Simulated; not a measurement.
# Infrared spectrum of KI from first principles

KI (space group Fm3̄m, No. 225), a = 7.185 Å. Zone-centre modes computed with PBE, with spin–orbit coupling by linear response (a plane-wave cutoff of 420 eV and 6 × 6 × 6 k-points), at the computed lattice constants. Each line is drawn with a width of 4 cm⁻¹, chosen for the plot; the lines are those of transverse modes, and the longitudinal ones of polar modes lie higher.

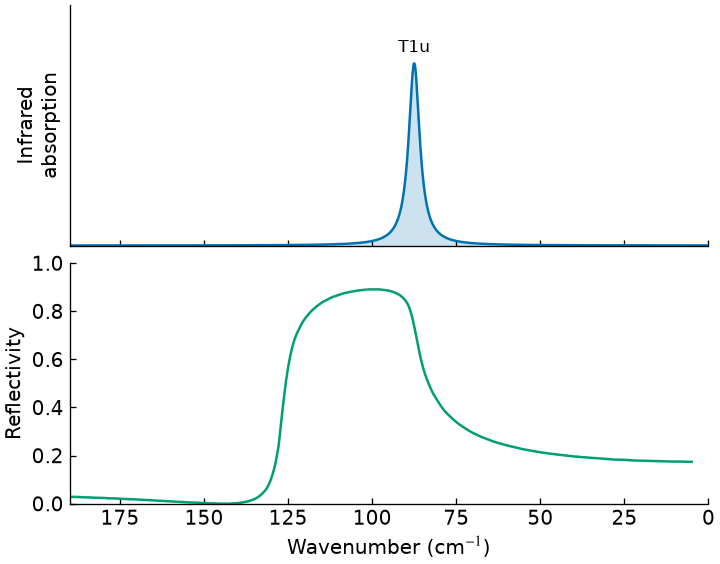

With two atoms in the primitive cell there are 3 optical modes. The two transverse ones lie at 87.5 cm⁻¹; the longitudinal one is lifted by its electric field. The vibrations raise the dielectric constant from 2.82 (electrons alone) to 5.91. By the Lyddane–Sachs–Teller relation the longitudinal partner of the single infrared mode then lies at 127 cm⁻¹. More than 80 % of the light is reflected from about 90 to 120 cm⁻¹: the reststrahlen band. The reflectivity treats each mode as an oscillator whose damping is assumed to be 2 % of its frequency.

Measured cost: 2.2 min on 4 threads of AMD EPYC (Zen 3), shared host (DFPT phonons, PBE, spin-orbit, KI, 2 atoms, k-mesh 6×6×6, cutoff 420 eV).
